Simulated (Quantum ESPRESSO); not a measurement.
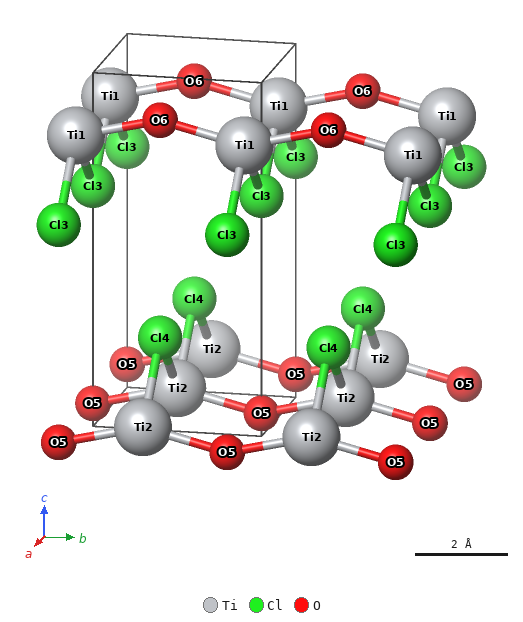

*The input geometry (ball-and-stick view of the cell of the calculation, repeated 2 × 2 × 1, seen slightly off an axis; atoms are numbered from 1 in the order of the input).*

## Band-structure run, with input and output: TiClO (part 1 of 2)

TiClO (Pmmn, 6 atoms in the cell), computed with Kohn-Sham DFT of a periodic cell, r2SCAN, SG15 PBE 1.2, no spin polarisation (Quantum ESPRESSO 7.5).

The structure derives from an entry of the Crystallography Open Database.

The input
```
&CONTROL
  calculation = 'scf'
  prefix = 'pwscf'
  outdir = './tmp'
  pseudo_dir = './pseudo'
  tprnfor = .true.
  tstress = .true.
  disk_io = 'low'
/
&SYSTEM
  ibrav = 0
  celldm(1) = 8
  nat = 6
  ntyp = 3
  ecutwfc = 88
  nbnd = 34
  input_dft = 'r2scan'
  occupations = 'smearing'
  smearing = 'fd'
  degauss = 0.00367493
  nosym = .true.
/
&ELECTRONS
  conv_thr = 1d-08
  electron_maxstep = 120
  mixing_beta = 0.5
/
ATOMIC_SPECIES
Ti    47.8670 Ti_ONCV_PBE-1.2.upf
Cl    35.4500 Cl_ONCV_PBE-1.2.upf
O     15.9990 O_ONCV_PBE-1.2.upf
CELL_PARAMETERS alat
  0.7984092876544   0.0000000000000   0.0000000000000
  0.0000000000000   0.8952577515415   0.0000000000000
  0.0000000000000   0.0000000000000   1.8968125975931
ATOMIC_POSITIONS crystal
Ti     0.5000000000    0.0000000000    0.8780000000
Ti     0.0000000000    0.5000000000    0.1220000000
Cl     0.0000000000    0.0000000000    0.6800000000
Cl     0.5000000000    0.5000000000    0.3200000000
O      0.0000000000    0.0000000000    0.0650000000
O      0.5000000000    0.5000000000    0.9350000000
K_POINTS automatic
4 4 2 0 0 0
```

File bands.in
```
&CONTROL
  calculation = 'bands'
  prefix = 'pwscf'
  outdir = './tmp'
  pseudo_dir = './pseudo'
  disk_io = 'low'
  verbosity = 'high'
/
&SYSTEM
  ibrav = 0
  celldm(1) = 8
  nat = 6
  ntyp = 3
  ecutwfc = 88
  nbnd = 34
  input_dft = 'r2scan'
  occupations = 'smearing'
  smearing = 'fd'
  degauss = 0.00367493
  nosym = .true.
/
&ELECTRONS
  conv_thr = 1d-08
  electron_maxstep = 120
  mixing_beta = 0.5
  diago_full_acc = .true.
  startingwfc = 'random'
/
ATOMIC_SPECIES
Ti    47.8670 Ti_ONCV_PBE-1.2.upf
Cl    35.4500 Cl_ONCV_PBE-1.2.upf
O     15.9990 O_ONCV_PBE-1.2.upf
CELL_PARAMETERS alat
  0.7984092876544   0.0000000000000   0.0000000000000
  0.0000000000000   0.8952577515415   0.0000000000000
  0.0000000000000   0.0000000000000   1.8968125975931
ATOMIC_POSITIONS crystal
Ti     0.5000000000    0.0000000000    0.8780000000
Ti     0.0000000000    0.5000000000    0.1220000000
Cl     0.0000000000    0.0000000000    0.6800000000
Cl     0.5000000000    0.5000000000    0.3200000000
O      0.0000000000    0.0000000000    0.0650000000
O      0.5000000000    0.5000000000    0.9350000000
K_POINTS crystal
60
 0.0000000000  0.0000000000  0.0000000000 1
 0.1000000000  0.0000000000  0.0000000000 1
 0.2000000000  0.0000000000  0.0000000000 1
 0.3000000000  0.0000000000  0.0000000000 1
 0.4000000000  0.0000000000  0.0000000000 1
 0.5000000000  0.0000000000  0.0000000000 1
 0.5000000000  0.1000000000  0.0000000000 1
 0.5000000000  0.2000000000  0.0000000000 1
 0.5000000000  0.3000000000  0.0000000000 1
 0.5000000000  0.4000000000  0.0000000000 1
 0.5000000000  0.5000000000  0.0000000000 1
 0.4166666667  0.5000000000  0.0000000000 1
 0.3333333333  0.5000000000  0.0000000000 1
 0.2500000000  0.5000000000  0.0000000000 1
 0.1666666667  0.5000000000  0.0000000000 1
 0.0833333333  0.5000000000  0.0000000000 1
 0.0000000000  0.5000000000  0.0000000000 1
 0.0000000000  0.4000000000  0.0000000000 1
 0.0000000000  0.3000000000  0.0000000000 1
 0.0000000000  0.2000000000  0.0000000000 1
 0.0000000000  0.1000000000  0.0000000000 1
 0.0000000000  0.0000000000  0.0000000000 1
 0.0000000000  0.0000000000  0.2500000000 1
 0.0000000000  0.0000000000  0.5000000000 1
 0.0833333333  0.0000000000  0.5000000000 1
 0.1666666667  0.0000000000  0.5000000000 1
 0.2500000000  0.0000000000  0.5000000000 1
 0.3333333333  0.0000000000  0.5000000000 1
 0.4166666667  0.0000000000  0.5000000000 1
 0.5000000000  0.0000000000  0.5000000000 1
 0.5000000000  0.0833333333  0.5000000000 1
 0.5000000000  0.1666666667  0.5000000000 1
 0.5000000000  0.2500000000  0.5000000000 1
 0.5000000000  0.3333333333  0.5000000000 1
 0.5000000000  0.4166666667  0.5000000000 1
 0.5000000000  0.5000000000  0.5000000000 1
 0.4285714286  0.5000000000  0.5000000000 1
 0.3571428571  0.5000000000  0.5000000000 1
 0.2857142857  0.5000000000  0.5000000000 1
 0.2142857143  0.5000000000  0.5000000000 1
 0.1428571429  0.5000000000  0.5000000000 1
 0.0714285714  0.5000000000  0.5000000000 1
 0.0000000000  0.5000000000  0.5000000000 1
 0.0000000000  0.4166666667  0.5000000000 1
 0.0000000000  0.3333333333  0.5000000000 1
 0.0000000000  0.2500000000  0.5000000000 1
 0.0000000000  0.1666666667  0.5000000000 1
 0.0000000000  0.0833333333  0.5000000000 1
 0.0000000000  0.0000000000  0.5000000000 1
 0.0000000000  0.5000000000  0.0000000000 1
 0.0000000000  0.5000000000  0.1666666667 1
 0.0000000000  0.5000000000  0.3333333333 1
 0.0000000000  0.5000000000  0.5000000000 1
 0.5000000000  0.0000000000  0.5000000000 1
 0.5000000000  0.0000000000  0.2500000000 1
 0.5000000000  0.0000000000  0.0000000000 1
 0.5000000000  0.5000000000  0.0000000000 1
 0.5000000000  0.5000000000  0.1666666667 1
 0.5000000000  0.5000000000  0.3333333333 1
 0.5000000000  0.5000000000  0.5000000000 1
```

Run as:
```bash
OMP_NUM_THREADS=1 mpirun -n 4 pw.x -nk 2 -in pw.in > pw.out
OMP_NUM_THREADS=1 mpirun -n 4 pw.x -nk 4 -in bands.in > bands.out
```

The program's output
```
This program is part of the open-source Quantum ESPRESSO suite
     for quantum simulation of materials; please cite
         "P. Giannozzi et al., J. Phys.:Condens. Matter 21 395502 (2009);
         "P. Giannozzi et al., J. Phys.:Condens. Matter 29 465901 (2017);
         "P. Giannozzi et al., J. Chem. Phys. 152 154105 (2020);
          URL
     in publications or presentations arising from this work. More details at

     IMPORTANT: XC functional enforced from input :
     Exchange-correlation= R2SCAN
                           (   0   0   0   0   0 497 498)
     Any further DFT definition will be discarded
     Please, verify this is what you really want

     K-points division:     npool     =       2
     Subspace diagonalization in iterative solution of the eigenvalue problem:
     a serial algorithm will be used

     --------------------
     sticks:   dense  smooth     PW     G-vecs:    dense   smooth      PW
     Min         640     640    187                38684    38684    5985
     Max         641     641    188                38687    38687    5986
     Sum        1281    1281    375                77371    77371   11971

     Using Slab Decomposition

     bravais-lattice index     =            0
     lattice parameter (alat)  =       8.0000  a.u.
     unit-cell volume          =     694.1735 (a.u.)^3
     number of atoms/cell      =            6
     number of atomic types    =            3
     number of electrons       =        50.00
     number of Kohn-Sham states=           34
     kinetic-energy cutoff     =      88.0000  Ry
     charge density cutoff     =     352.0000  Ry
     scf convergence threshold =      1.0E-08
     mixing beta               =       0.5000
     number of iterations used =            8  plain     mixing
     Exchange-correlation= R2SCAN
                           (   0   0   0   0   0 497 498)

     celldm(1)=   8.000000  celldm(2)=   0.000000  celldm(3)=   0.000000
     celldm(4)=   0.000000  celldm(5)=   0.000000  celldm(6)=   0.000000

     crystal axes: (cart. coord. in units of alat)
               a(1) = (   0.798409   0.000000   0.000000 )
               a(2) = (   0.000000   0.895258   0.000000 )
               a(3) = (   0.000000   0.000000   1.896813 )

     reciprocal axes: (cart. coord. in units 2 pi/alat)
               b(1) = (  1.252490  0.000000  0.000000 )
               b(2) = (  0.000000  1.116997  0.000000 )
               b(3) = (  0.000000  0.000000  0.527200 )

     PseudoPot. # 1 for Ti read from file:
     Ti_ONCV_PBE-1.2.upf
     Pseudo is Norm-conserving, Zval = 12.0
     Generated using ONCVPSP code by D. R. Hamann
     Using radial grid of  602 points,  6 beta functions with:
                l(1) =   0
                l(2) =   0
                l(3) =   1
                l(4) =   1
                l(5) =   2
                l(6) =   2

     PseudoPot. # 2 for Cl read from file:
     Cl_ONCV_PBE-1.2.upf
     Pseudo is Norm-conserving, Zval =  7.0
     Generated using ONCVPSP code by D. R. Hamann
     Using radial grid of  602 points,  4 beta functions with:
                l(1) =   0
                l(2) =   0
                l(3) =   1
                l(4) =   1

     PseudoPot. # 3 for O  read from file:
     O_ONCV_PBE-1.2.upf
     Pseudo is Norm-conserving, Zval =  6.0
     Generated using ONCVPSP code by D. R. Hamann
     Using radial grid of  602 points,  4 beta functions with:
                l(1) =   0
                l(2) =   0
                l(3) =   1
                l(4) =   1

     atomic species   valence    mass     pseudopotential
     Ti               12.00    47.86700     Ti( 1.00)
     Cl                7.00    35.45000     Cl( 1.00)
     O                 6.00    15.99900     O ( 1.00)

     No symmetry found

   Cartesian axes

     site n.     atom                  positions (alat units)
         1        Ti     tau(   1) = (   0.3992046   0.0000000   1.6654015  )
         2        Ti     tau(   2) = (   0.0000000   0.4476289   0.2314111  )
         3        Cl     tau(   3) = (   0.0000000   0.0000000   1.2898326  )
         4        Cl     tau(   4) = (   0.3992046   0.4476289   0.6069800  )
         5        O      tau(   5) = (   0.0000000   0.0000000   0.1232928  )
         6        O      tau(   6) = (   0.3992046   0.4476289   1.7735198  )

     number of k points=    20  Fermi-Dirac smearing, width (Ry)=  0.0037
                       cart. coord. in units 2pi/alat
        k(    1) = (   0.0000000   0.0000000   0.0000000), wk =   0.0625000
        k(    2) = (   0.0000000   0.0000000  -0.2636001), wk =   0.0625000
        k(    3) = (   0.0000000   0.2792492   0.0000000), wk =   0.1250000
        k(    4) = (   0.0000000   0.2792492  -0.2636001), wk =   0.1250000
        k(    5) = (   0.0000000  -0.5584984   0.0000000), wk =   0.0625000
        k(    6) = (   0.0000000  -0.5584984  -0.2636001), wk =   0.0625000
        k(    7) = (   0.3131226   0.0000000   0.0000000), wk =   0.1250000
        k(    8) = (   0.3131226   0.0000000  -0.2636001), wk =   0.1250000
        k(    9) = (   0.3131226   0.2792492   0.0000000), wk =   0.1250000
        k(   10) = (   0.3131226   0.2792492  -0.2636001), wk =   0.1250000
        k(   11) = (   0.3131226  -0.5584984   0.0000000), wk =   0.1250000
        k(   12) = (   0.3131226  -0.5584984  -0.2636001), wk =   0.1250000
        k(   13) = (   0.3131226  -0.2792492   0.0000000), wk =   0.1250000
        k(   14) = (   0.3131226  -0.2792492  -0.2636001), wk =   0.1250000
        k(   15) = (  -0.6262452   0.0000000   0.0000000), wk =   0.0625000
        k(   16) = (  -0.6262452   0.0000000  -0.2636001), wk =   0.0625000
        k(   17) = (  -0.6262452   0.2792492   0.0000000), wk =   0.1250000
        k(   18) = (  -0.6262452   0.2792492  -0.2636001), wk =   0.1250000
        k(   19) = (  -0.6262452  -0.5584984   0.0000000), wk =   0.0625000
        k(   20) = (  -0.6262452  -0.5584984  -0.2636001), wk =   0.0625000

     Dense  grid:    77371 G-vectors     FFT dimensions: (  40,  45,  96)

     WARNING: libxc functional with ID  497 depends
      on external parameters: check the user_guide of
      QE if you need to modify them or to check their
      default values.

     WARNING: libxc functional with ID  498 depends
      on external parameters: check the user_guide of
      QE if you need to modify them or to check their
      default values.

     Initial potential from superposition of free atoms

     starting charge      49.7693, renormalised to      50.0000
     Starting wfcs are random

     Self-consistent Calculation

     iteration #  1     ecut=    88.00 Ry     beta= 0.50
     Davidson diagonalization with overlap
     c_bands:  1 eigenvalues not converged
     ethr =  1.00E-02,  avg # of iterations = 14.8

     total energy              =    -355.42969573 Ry
     estimated scf accuracy    <      54.29358221 Ry

     iteration #  2     ecut=    88.00 Ry     beta= 0.50
     Davidson diagonalization with overlap
     ethr =  1.00E-02,  avg # of iterations =  1.8

     total energy              =    -355.57249133 Ry
     estimated scf accuracy    <       8.30916898 Ry

     iteration #  3     ecut=    88.00 Ry     beta= 0.50
     Davidson diagonalization with overlap
     ethr =  1.00E-02,  avg # of iterations =  2.0

     total energy              =    -355.47879324 Ry
     estimated scf accuracy    <       8.72479031 Ry

     iteration #  4     ecut=    88.00 Ry     beta= 0.50
     Davidson diagonalization with overlap
     ethr =  1.00E-02,  avg # of iterations =  1.9

     total energy              =    -355.84823651 Ry
     estimated scf accuracy    <       7.29771205 Ry

     iteration #  5     ecut=    88.00 Ry     beta= 0.50
     Davidson diagonalization with overlap
     ethr =  1.00E-02,  avg # of iterations =  1.0

     total energy              =    -355.82395387 Ry
     estimated scf accuracy    <       2.36347613 Ry

     iteration #  6     ecut=    88.00 Ry     beta= 0.50
     Davidson diagonalization with overlap
     ethr =  4.73E-03,  avg # of iterations =  1.3

     total energy              =    -355.89197128 Ry
     estimated scf accuracy    <       0.85651447 Ry

     iteration #  7     ecut=    88.00 Ry     beta= 0.50
     Davidson diagonalization with overlap
     ethr =  1.71E-03,  avg # of iterations =  1.6

     total energy              =    -355.90974202 Ry
     estimated scf accuracy    <       0.02173555 Ry

     iteration #  8     ecut=    88.00 Ry     beta= 0.50
     Davidson diagonalization with overlap
     ethr =  4.35E-05,  avg # of iterations =  4.8

     total energy              =    -355.90861877 Ry
     estimated scf accuracy    <       0.05025110 Ry

     iteration #  9     ecut=    88.00 Ry     beta= 0.50
     Davidson diagonalization with overlap
     ethr =  4.35E-05,  avg # of iterations =  1.0

     total energy              =    -355.90949644 Ry
     estimated scf accuracy    <       0.03295031 Ry

     iteration # 10     ecut=    88.00 Ry     beta= 0.50
     Davidson diagonalization with overlap
     ethr =  4.35E-05,  avg # of iterations =  1.0

     total energy              =    -355.91001033 Ry
     estimated scf accuracy    <       0.00288618 Ry

     iteration # 11     ecut=    88.00 Ry     beta= 0.50
     Davidson diagonalization with overlap
     ethr =  5.77E-06,  avg # of iterations =  1.0

     total energy              =    -355.91006626 Ry
     estimated scf accuracy    <       0.00024808 Ry

     iteration # 12     ecut=    88.00 Ry     beta= 0.50
     Davidson diagonalization with overlap
     ethr =  4.96E-07,  avg # of iterations =  1.4

     total energy              =    -355.91004400 Ry
     estimated scf accuracy    <       0.00090060 Ry

     iteration # 13     ecut=    88.00 Ry     beta= 0.50
     Davidson diagonalization with overlap
     ethr =  4.96E-07,  avg # of iterations =  1.0
```

Timing: the r2SCAN band structure behind this (6 atoms in its input) needed 10 min (wall time) on 4 MPI ranks of AMD EPYC 7R43 (Zen 3). The host was shared with other jobs, which can slow a run.
